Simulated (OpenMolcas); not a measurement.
**Multiconfigurational calculation, with input and output: Tm²⁺**

- system: Tm²⁺, among 6 point charges of −1 e at 2.91 Å, octahedron (Oh), whose field is part of the energies.
- method: state-averaged SS-CASPT2, IPEA shift 0.25, imaginary shift 0.1 hartree, closed shells 5s 5p correlated, active space 13 electrons in the shell 4f, basis ANO-RCC-VDZP, DKH2 scalar Hamiltonian, spin-orbit coupling by RASSI with atomic mean-field integrals (OpenMolcas)

## Input
```
&GATEWAY
Coord
1

Tm 0.0 0.0 0.0
Basis=ANO-RCC-VDZP
Group=XYZ
NoMove
AngMom=0.0 0.0 0.0
AMFI
XField
3 Angstrom 0
2.910000 0.000000 0.000000 -1.000000
0.000000 2.910000 0.000000 -1.000000
0.000000 0.000000 2.910000 -1.000000
&SEWARD
&RASSCF
FileOrb=start.orb
Symmetry=2
Spin=2
nActEl=13 0 0
Inactive=15 12
Ras2=0 7
CIRoot=7 7 1
SDav=7
CIMx=300
Iter=120 100
PrWF=0.3
OrbListing=Nothing
MaxOrb=0
>>> COPY $Project.JobIph JOB001
&RASSI
NrOfJobIphs=1 7
1 2 3 4 5 6 7
IphNames
JOB001
EJob
SpinOrbit
DIPRint=1.0
SOCoupling=1000.0
Subsets=2
Property=9
'ANGMOM' 1 'ANGMOM' 2 'ANGMOM' 3 'MLTPL  1' 1 'MLTPL  1' 2 'MLTPL  1' 3
'AMFI' 1 'AMFI' 2 'AMFI' 3
SOProperty=3
'ANGMOM' 1 'ANGMOM' 2 'ANGMOM' 3
>>> COPY JOB001 $Project.JobIph
&CASPT2
Multistate=7 1 2 3 4 5 6 7
NoMult
Frozen=14 9
IPEA=0.25
Imaginary=0.1
MaxIter=60
WThr=0.0 0.3 0.05
PrWF=0.5
NoMix
```

The file start.orb holds starting orbitals from an earlier step. A driver script formed the levels outside the program, from RASSI's spin-orbit matrix and the CASPT2 energies (for multi-state variants, the effective Hamiltonian), averaged over the components of each term or state. The log and the time are those of the CASPT2 step.

Hardware: 1 thread of Arm Neoverse V1, 24 GiB of memory available, shared host.

Run as:
```bash
OMP_NUM_THREADS=1 MOLCAS_MEM=2252 MOLCAS_PROJECT=a pymolcas a.inp > a.log  # once for each step of the input, in one work folder
```

## Output (extracts)
```
--- CASPT2 ---
Orbital specifications:
      -----------------------

      Symmetry species                           1   2
                                                ag  au
      Frozen orbitals                           14   9
      Inactive orbitals                          1   3
      Active orbitals                            0   7
      Secondary orbitals                        21  13
      Deleted orbitals                           0   0
      Number of basis functions                 36  32
Type of calculation                        SS-CASPT2
      Fock operator                              state-specific
      IPEA shift                                 0.25
      Real shift                                 0.00
      Imaginary shift                            0.10
      The input orbitals will be transformed to quasi-canonical
Reference energy:      -13556.2805160958
      E2 (Non-variational):      -1.0159242082
      Shift correction:          -0.0003259268
      E2 (Variational):          -1.0162501351
      Total energy:          -13557.2967662309
      Residual norm:              0.0000000372
      Reference weight:           0.86298
      Contributions to the CASPT2 correlation energy
      Active & Virtual Only:         -0.5625539558
      One Inactive Excited:          -0.3085854121
      Two Inactive Excited:          -0.1447848403
Reference energy:      -13556.2805160958
      E2 (Non-variational):      -1.0159112361
      Shift correction:          -0.0003257712
      E2 (Variational):          -1.0162370073
      Total energy:          -13557.2967531031
      Residual norm:              0.0000000361
      Reference weight:           0.86299
      Contributions to the CASPT2 correlation energy
      Active & Virtual Only:         -0.5625486557
      One Inactive Excited:          -0.3085768400
      Two Inactive Excited:          -0.1447857404
::    CASPT2 Root  1     Total energy: -13557.29676623
::    CASPT2 Root  2     Total energy: -13557.29675310
::    CASPT2 Root  3     Total energy: -13557.29677659
::    CASPT2 Root  4     Total energy: -13557.29653250
::    CASPT2 Root  5     Total energy: -13557.29647200
::    CASPT2 Root  6     Total energy: -13557.29645697
::    CASPT2 Root  7     Total energy: -13557.29559894
```

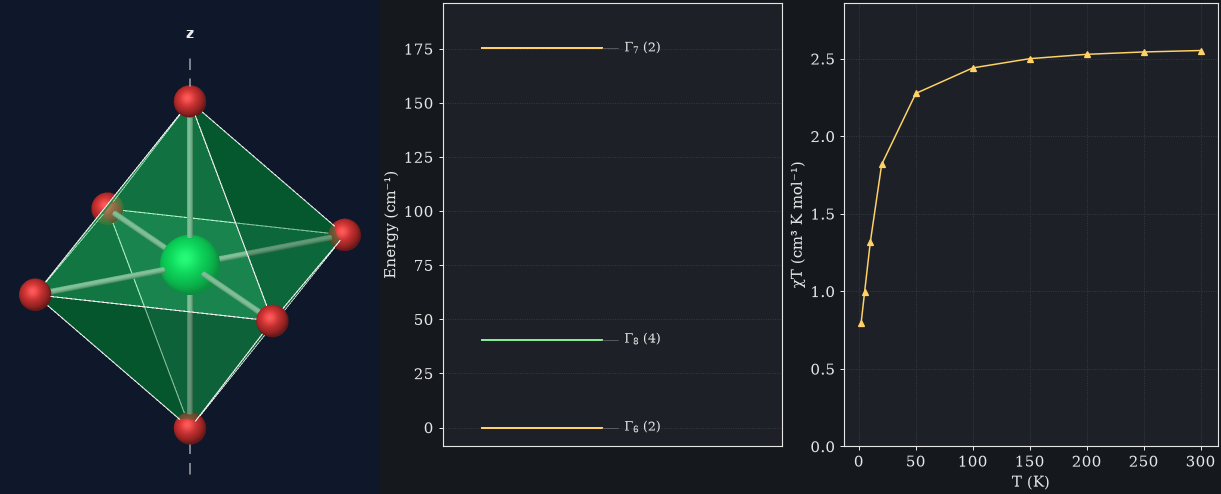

Fig. 1: Tm²⁺ (4f¹³) among 6 point charges of −1 e at 2.91 Å, arranged as: octahedron (Oh), with its levels and susceptibility. Labels give the representation in O, Td, D4 or D3 as the site allows (double group for half-integer spin) where it could be assigned and, in brackets, the degeneracy; spin-free states, where drawn, share the zero of the spin-orbit levels. Powder susceptibility by Van Vleck's formula. The ground level is Γ₆, a Kramers doublet, 100 % from states of spin multiplicity 2, effective J = 3.50, with |mJ| = 1/2 the largest share (58 %). Its principal g values are 2.67, 2.67 and 2.67, isotropic. The next level lies at 41 cm⁻¹ (Γ₈). The lowest J multiplet spreads over 175 cm⁻¹. χT is 0.798 cm³ K mol⁻¹ at 2 K and 2.55 at 300 K, an effective moment of 4.52 μB.

## Key numbers

| quantity | value |
| --- | --- |
| outcome | converged |
| energy of the lowest spin-free term | −13557.29677 hartree |
| energy of the lowest spin-orbit level | −13557.31403 hartree |
| CASPT2 correlation energy | −1.0162 hartree |
| largest spread among components of a term | 16.6 cm⁻¹ |
| lowest reference weight | 0.863 |
| wall time | 1.5 s |

## Remarks

To bear in mind: point charges have no covalency.
